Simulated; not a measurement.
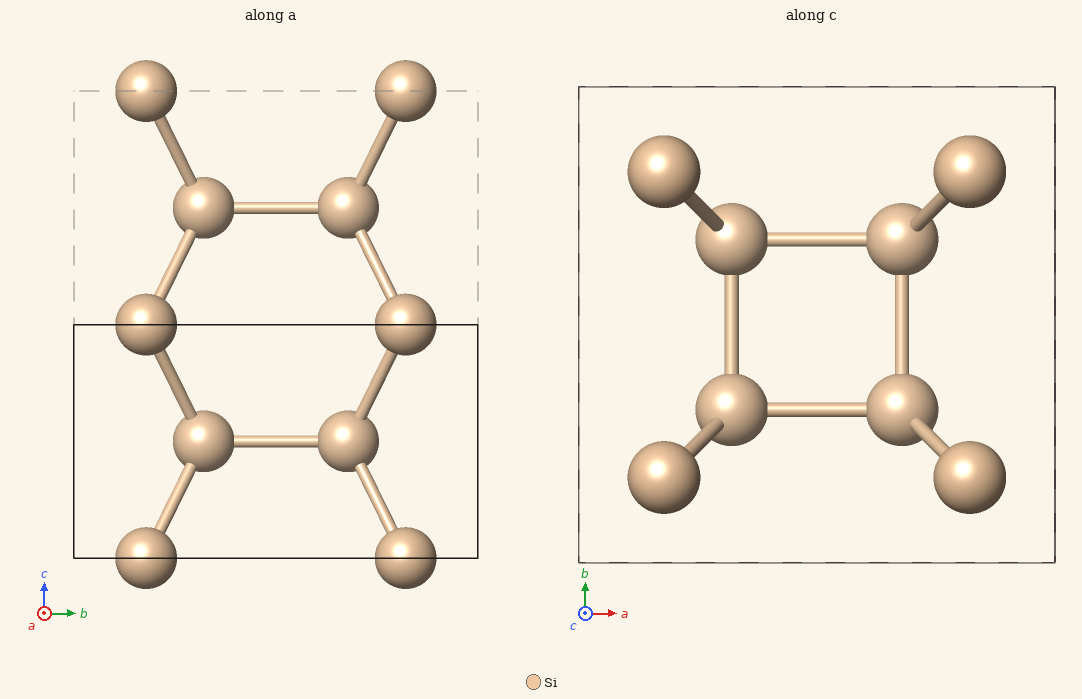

This ball-and-stick model is shown along the a axis and along the c axis. The picture spans 1×1×2 cells, one conventional unit cell being drawn with solid lines.

Si, space group I4/mmm (No. 139), a = 6.65 Å, b = 6.65 Å, c = 3.84 Å, α = 90.00°, β = 90.00°, γ = 90.00°.

Setup: DFT LDA, scalar-relativistic, plane waves, PAW; a basis cut at 420 eV, k-points about 0.19 Å⁻¹ apart, Gaussian smearing of 0.01 eV, no spin polarisation.

Predict the gap.

Answer. A semiconductor at this level, with a gap of 0.27 eV on the k-mesh (the true edges may lie between mesh points, so the gap can be somewhat smaller).

What is the pressure at this volume?

Answer. The computed pressure is -1.8 GPa (stretched: it would shrink).

The structure was taken from a structure listed in the Materials Project. Earlier steps of the study may have refined or changed the cell and positions. It went into a calculation with the program.

Cost: the LDA single point behind this (4 atoms in its input) took 6.7 s of wall time on one thread of Intel Xeon Platinum 8259CL (Skylake/Cascade Lake), with a peak memory of 0.44 GiB. The host was shared, so the time is rough. The program was a development build.
